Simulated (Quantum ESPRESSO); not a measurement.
Run report: MnO, relaxation of cell and atoms (part 1 of 3)

- system: MnO (Fm-3m, 2 atoms in the cell)
- method: Kohn-Sham DFT of a periodic cell, PBEsol, PseudoDojo 0.4 SR PBEsol stringent, spin-polarised (Quantum ESPRESSO 7.5)

The structure derives from a Materials Project entry.

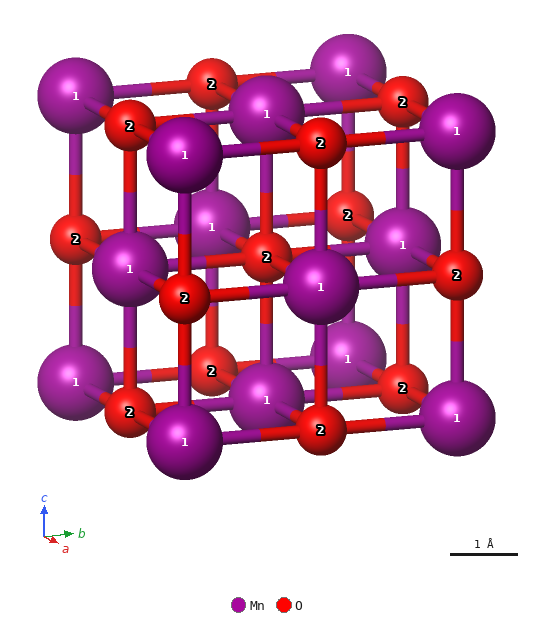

*The structure (ball-and-stick view of the cell 4 times as large as that of the calculation, set on its symmetry axes, seen slightly off an axis; atoms are numbered from 1 in the order of the input).*

### The input
```
&CONTROL
  calculation = 'vc-relax'
  prefix = 'pwscf'
  outdir = './tmp'
  pseudo_dir = './pseudo'
  tprnfor = .true.
  tstress = .true.
  disk_io = 'low'
  nstep = 40
  forc_conv_thr = 0.0004
  etot_conv_thr = 1d-05
/
&SYSTEM
  ibrav = 0
  nat = 2
  ntyp = 2
  ecutwfc = 130
  nbnd = 20
  occupations = 'smearing'
  smearing = 'fd'
  degauss = 0.00367493
  nspin = 2
  starting_magnetization(1) = 0.2667
  starting_magnetization(2) = 0
/
&ELECTRONS
  conv_thr = 4d-10
  electron_maxstep = 120
  mixing_beta = 0.3
/
&IONS
  ion_dynamics = 'bfgs'
/
&CELL
  cell_dynamics = 'bfgs'
  press = 0
  press_conv_thr = 0.3
/
ATOMIC_SPECIES
Mn    54.9380 Mn.upf
O     15.9990 O.upf
CELL_PARAMETERS angstrom
   0.0000000000    2.2239077028    2.2239077028
   2.2239077028    0.0000000000    2.2239077028
   2.2239077028    2.2239077028    0.0000000000
ATOMIC_POSITIONS crystal
Mn     0.0000000000    0.0000000000    0.0000000000
O      0.5000000000    0.5000000000    0.5000000000
K_POINTS automatic
10 10 10 0 0 0
```

Launched with:
```bash
OMP_NUM_THREADS=1 mpirun -n 2 pw.x -nk 2 -in pw.in > pw.out
```

### What the program printed
```
This program is part of the open-source Quantum ESPRESSO suite
     for quantum simulation of materials; please cite
         "P. Giannozzi et al., J. Phys.:Condens. Matter 21 395502 (2009);
         "P. Giannozzi et al., J. Phys.:Condens. Matter 29 465901 (2017);
         "P. Giannozzi et al., J. Chem. Phys. 152 154105 (2020);
          URL
     in publications or presentations arising from this work. More details at

     Message from routine setup:
     using ibrav=0 with symmetry is DISCOURAGED, use correct ibrav instead

     K-points division:     npool     =       2
     Subspace diagonalization in iterative solution of the eigenvalue problem:
     a serial algorithm will be used

     G-vector sticks info
     --------------------
     sticks:   dense  smooth     PW     G-vecs:    dense   smooth      PW
     Sum        1261    1261    367                29627    29627    4693

     Using Slab Decomposition

     bravais-lattice index     =            0
     lattice parameter (alat)  =       5.9433  a.u.
     unit-cell volume          =     148.4489 (a.u.)^3
     number of atoms/cell      =            2
     number of atomic types    =            2
     number of electrons       =        21.00
     number of Kohn-Sham states=           20
     kinetic-energy cutoff     =     130.0000  Ry
     charge density cutoff     =     520.0000  Ry
     scf convergence threshold =      4.0E-10
     mixing beta               =       0.3000
     number of iterations used =            8  plain     mixing
     energy convergence thresh.=      1.0E-05
     force convergence thresh. =      4.0E-04
     press convergence thresh. =      3.0E-01
     Exchange-correlation= PBESOL
                           (   1   4  10   8   0   0   0)
     nstep                     =           40

     celldm(1)=   5.943341  celldm(2)=   0.000000  celldm(3)=   0.000000
     celldm(4)=   0.000000  celldm(5)=   0.000000  celldm(6)=   0.000000

     crystal axes: (cart. coord. in units of alat)
               a(1) = (   0.000000   0.707107   0.707107 )
               a(2) = (   0.707107   0.000000   0.707107 )
               a(3) = (   0.707107   0.707107   0.000000 )

     reciprocal axes: (cart. coord. in units 2 pi/alat)
               b(1) = ( -0.707107  0.707107  0.707107 )
               b(2) = (  0.707107 -0.707107  0.707107 )
               b(3) = (  0.707107  0.707107 -0.707107 )

     PseudoPot. # 1 for Mn read from file:
     Mn.upf
     Pseudo is Norm-conserving + core correction, Zval = 15.0
     Generated using ONCVPSP code by D. R. Hamann
     Using radial grid of 1448 points,  6 beta functions with:
                l(1) =   0
                l(2) =   0
                l(3) =   1
                l(4) =   1
                l(5) =   2
                l(6) =   2

     PseudoPot. # 2 for O  read from file:
     O.upf
     Pseudo is Norm-conserving + core correction, Zval =  6.0
     Generated using ONCVPSP code by D. R. Hamann
     Using radial grid of  936 points,  5 beta functions with:
                l(1) =   0
                l(2) =   0
                l(3) =   1
                l(4) =   1
                l(5) =   2

     atomic species   valence    mass     pseudopotential
     Mn               15.00    54.93800     Mn( 1.00)
     O                 6.00    15.99900     O ( 1.00)

     Starting magnetic structure
     atomic species   magnetization
     Mn              0.267
     O               0.000

     48 Sym. Ops., with inversion, found

   Cartesian axes

     site n.     atom                  positions (alat units)
         1        Mn     tau(   1) = (   0.0000000   0.0000000   0.0000000  )
         2        O      tau(   2) = (   0.7071068   0.7071068   0.7071068  )

     number of k points=    47  Fermi-Dirac smearing, width (Ry)=  0.0037
                       cart. coord. in units 2pi/alat
        k(    1) = (   0.0000000   0.0000000   0.0000000), wk =   0.0010000
        k(    2) = (   0.0707107   0.0707107  -0.0707107), wk =   0.0080000
        k(    3) = (   0.1414214   0.1414214  -0.1414214), wk =   0.0080000
        k(    4) = (   0.2121320   0.2121320  -0.2121320), wk =   0.0080000
        k(    5) = (   0.2828427   0.2828427  -0.2828427), wk =   0.0080000
        k(    6) = (  -0.3535534  -0.3535534   0.3535534), wk =   0.0040000
        k(    7) = (   0.1414214  -0.0000000   0.0000000), wk =   0.0060000
        k(    8) = (   0.2121320   0.0707107  -0.0707107), wk =   0.0240000
        k(    9) = (   0.2828427   0.1414214  -0.1414214), wk =   0.0240000
        k(   10) = (   0.3535534   0.2121320  -0.2121320), wk =   0.0240000
        k(   11) = (  -0.2828427  -0.4242641   0.4242641), wk =   0.0240000
        k(   12) = (  -0.2121320  -0.3535534   0.3535534), wk =   0.0240000
        k(   13) = (  -0.1414214  -0.2828427   0.2828427), wk =   0.0240000
        k(   14) = (  -0.0707107  -0.2121320   0.2121320), wk =   0.0240000
        k(   15) = (   0.0000000  -0.1414214   0.1414214), wk =   0.0120000
        k(   16) = (   0.2828427  -0.0000000   0.0000000), wk =   0.0060000
        k(   17) = (   0.3535534   0.0707107  -0.0707107), wk =   0.0240000
        k(   18) = (   0.4242641   0.1414214  -0.1414214), wk =   0.0240000
        k(   19) = (  -0.2121320  -0.4949747   0.4949747), wk =   0.0240000
        k(   20) = (  -0.1414214  -0.4242641   0.4242641), wk =   0.0240000
        k(   21) = (  -0.0707107  -0.3535534   0.3535534), wk =   0.0240000
        k(   22) = (   0.0000000  -0.2828427   0.2828427), wk =   0.0120000
        k(   23) = (   0.4242641   0.0000000  -0.0000000), wk =   0.0060000
        k(   24) = (   0.4949747   0.0707107  -0.0707107), wk =   0.0240000
        k(   25) = (  -0.1414214  -0.5656854   0.5656854), wk =   0.0240000
        k(   26) = (  -0.0707107  -0.4949747   0.4949747), wk =   0.0240000
        k(   27) = (  -0.0000000  -0.4242641   0.4242641), wk =   0.0120000
        k(   28) = (   0.5656854  -0.0000000   0.0000000), wk =   0.0060000
        k(   29) = (  -0.0707107  -0.6363961   0.6363961), wk =   0.0240000
        k(   30) = (   0.0000000  -0.5656854   0.5656854), wk =   0.0120000
        k(   31) = (  -0.7071068   0.0000000   0.0000000), wk =   0.0030000
        k(   32) = (   0.2828427   0.1414214   0.0000000), wk =   0.0240000
        k(   33) = (   0.3535534   0.2121320  -0.0707107), wk =   0.0480000
        k(   34) = (  -0.2828427  -0.4242641   0.5656854), wk =   0.0480000
        k(   35) = (  -0.2121320  -0.3535534   0.4949747), wk =   0.0240000
        k(   36) = (   0.4242641   0.1414214  -0.0000000), wk =   0.0240000
        k(   37) = (  -0.2121320  -0.4949747   0.6363961), wk =   0.0480000
        k(   38) = (  -0.1414214  -0.4242641   0.5656854), wk =   0.0480000
        k(   39) = (  -0.0707107  -0.3535534   0.4949747), wk =   0.0480000
        k(   40) = (   0.0000000  -0.2828427   0.4242641), wk =   0.0240000
        k(   41) = (  -0.1414214  -0.5656854   0.7071068), wk =   0.0240000
        k(   42) = (  -0.0707107  -0.4949747   0.6363961), wk =   0.0480000
        k(   43) = (   0.0000000  -0.4242641   0.5656854), wk =   0.0240000
        k(   44) = (  -0.7071068   0.1414214   0.0000000), wk =   0.0120000
        k(   45) = (  -0.1414214  -0.4242641   0.7071068), wk =   0.0240000
        k(   46) = (  -0.0707107  -0.3535534   0.6363961), wk =   0.0240000
        k(   47) = (  -0.7071068   0.2828427   0.0000000), wk =   0.0120000

     Dense  grid:    29627 G-vectors     FFT dimensions: (  45,  45,  45)

     Generating pointlists ...
     new r_m :   0.2917 (alat units)  1.7336 (a.u.) for type    1
     new r_m :   0.2917 (alat units)  1.7336 (a.u.) for type    2

     Initial potential from superposition of free atoms

     starting charge      20.9995, renormalised to      21.0000
     Starting wfcs are   14 randomized atomic wfcs +    6 random wfcs

     Self-consistent Calculation

     iteration #  1     ecut=   130.00 Ry     beta= 0.30
     Davidson diagonalization with overlap
     ethr =  1.00E-02,  avg # of iterations =  5.5

     total energy              =    -251.93992084 Ry
     estimated scf accuracy    <       0.24422706 Ry

     total magnetization       =     4.75 Bohr mag/cell
     absolute magnetization    =     4.75 Bohr mag/cell

     iteration #  2     ecut=   130.00 Ry     beta= 0.30
     Davidson diagonalization with overlap
     ethr =  1.16E-03,  avg # of iterations =  1.7

     total energy              =    -251.97993261 Ry
     estimated scf accuracy    <       0.02249241 Ry

     total magnetization       =     4.53 Bohr mag/cell
     absolute magnetization    =     4.53 Bohr mag/cell

     iteration #  3     ecut=   130.00 Ry     beta= 0.30
     Davidson diagonalization with overlap
     ethr =  1.07E-04,  avg # of iterations =  2.7

     total energy              =    -251.98498606 Ry
     estimated scf accuracy    <       0.00715084 Ry

     total magnetization       =     4.60 Bohr mag/cell
     absolute magnetization    =     4.60 Bohr mag/cell

     iteration #  4     ecut=   130.00 Ry     beta= 0.30
     Davidson diagonalization with overlap
     ethr =  3.41E-05,  avg # of iterations =  1.5

     total energy              =    -251.98705426 Ry
     estimated scf accuracy    <       0.00179554 Ry

     total magnetization       =     4.63 Bohr mag/cell
     absolute magnetization    =     4.63 Bohr mag/cell

     iteration #  5     ecut=   130.00 Ry     beta= 0.30
     Davidson diagonalization with overlap
     ethr =  8.55E-06,  avg # of iterations =  2.7

     total energy              =    -251.98759000 Ry
     estimated scf accuracy    <       0.00018616 Ry

     total magnetization       =     4.71 Bohr mag/cell
     absolute magnetization    =     4.71 Bohr mag/cell

     iteration #  6     ecut=   130.00 Ry     beta= 0.30
     Davidson diagonalization with overlap
     ethr =  8.86E-07,  avg # of iterations =  2.6

     total energy              =    -251.98765059 Ry
     estimated scf accuracy    <       0.00006285 Ry

     total magnetization       =     4.74 Bohr mag/cell
     absolute magnetization    =     4.74 Bohr mag/cell

     iteration #  7     ecut=   130.00 Ry     beta= 0.30
     Davidson diagonalization with overlap
     ethr =  2.99E-07,  avg # of iterations =  1.5

     total energy              =    -251.98767720 Ry
     estimated scf accuracy    <       0.00000136 Ry

     total magnetization       =     4.76 Bohr mag/cell
     absolute magnetization    =     4.76 Bohr mag/cell

     iteration #  8     ecut=   130.00 Ry     beta= 0.30
     Davidson diagonalization with overlap
     ethr =  6.50E-09,  avg # of iterations =  2.0

     total energy              =    -251.98767731 Ry
     estimated scf accuracy    <       0.00000080 Ry

     total magnetization       =     4.76 Bohr mag/cell
     absolute magnetization    =     4.76 Bohr mag/cell

     iteration #  9     ecut=   130.00 Ry     beta= 0.30
     Davidson diagonalization with overlap
     ethr =  3.80E-09,  avg # of iterations =  1.6

     total energy              =    -251.98767759 Ry
     estimated scf accuracy    <       0.00000012 Ry

     total magnetization       =     4.76 Bohr mag/cell
     absolute magnetization    =     4.76 Bohr mag/cell

     iteration # 10     ecut=   130.00 Ry     beta= 0.30
     Davidson diagonalization with overlap
     ethr =  5.95E-10,  avg # of iterations =  1.4

     total energy              =    -251.98767761 Ry
     estimated scf accuracy    <       0.00000001 Ry

     total magnetization       =     4.76 Bohr mag/cell
     absolute magnetization    =     4.76 Bohr mag/cell

[... 42 further cycles ...]
     iteration #  4     ecut=   130.00 Ry     beta= 0.30
     Davidson diagonalization with overlap
     ethr =  3.10E-05,  avg # of iterations =  1.1

     total energy              =    -251.99092124 Ry
     estimated scf accuracy    <       0.00212996 Ry

     total magnetization       =     4.43 Bohr mag/cell
     absolute magnetization    =     4.43 Bohr mag/cell

     iteration #  5     ecut=   130.00 Ry     beta= 0.30
     Davidson diagonalization with overlap
     ethr =  1.01E-05,  avg # of iterations =  1.8

     total energy              =    -251.99109946 Ry
     estimated scf accuracy    <       0.00003699 Ry

     total magnetization       =     4.42 Bohr mag/cell
     absolute magnetization    =     4.42 Bohr mag/cell

     iteration #  6     ecut=   130.00 Ry     beta= 0.30
     Davidson diagonalization with overlap
     ethr =  1.76E-07,  avg # of iterations =  2.6

     total energy              =    -251.99111328 Ry
     estimated scf accuracy    <       0.00001428 Ry

     total magnetization       =     4.42 Bohr mag/cell
     absolute magnetization    =     4.42 Bohr mag/cell

     iteration #  7     ecut=   130.00 Ry     beta= 0.30
     Davidson diagonalization with overlap
     ethr =  6.80E-08,  avg # of iterations =  1.9

     total energy              =    -251.99111587 Ry
     estimated scf accuracy    <       0.00000027 Ry

     total magnetization       =     4.42 Bohr mag/cell
     absolute magnetization    =     4.42 Bohr mag/cell

     iteration #  8     ecut=   130.00 Ry     beta= 0.30
     Davidson diagonalization with overlap
     ethr =  1.30E-09,  avg # of iterations =  2.3

     total energy              =    -251.99111599 Ry
     estimated scf accuracy    <       0.00000015 Ry

     total magnetization       =     4.42 Bohr mag/cell
     absolute magnetization    =     4.42 Bohr mag/cell

     iteration #  9     ecut=   130.00 Ry     beta= 0.30
     Davidson diagonalization with overlap
     ethr =  7.30E-10,  avg # of iterations =  1.8

     total energy              =    -251.99111606 Ry
     estimated scf accuracy    <       0.00000003 Ry

     total magnetization       =     4.42 Bohr mag/cell
     absolute magnetization    =     4.42 Bohr mag/cell

     iteration # 10     ecut=   130.00 Ry     beta= 0.30
     Davidson diagonalization with overlap
     ethr =  1.29E-10,  avg # of iterations =  1.1

     total energy              =    -251.99111607 Ry
     estimated scf accuracy    <          1.1E-09 Ry

     total magnetization       =     4.42 Bohr mag/cell
     absolute magnetization    =     4.42 Bohr mag/cell
```

The PBEsol cell relaxation behind this (2 atoms in its input) needed 5.7 min (wall time) on 2 MPI ranks of Arm Neoverse V2. The host was shared with other jobs.
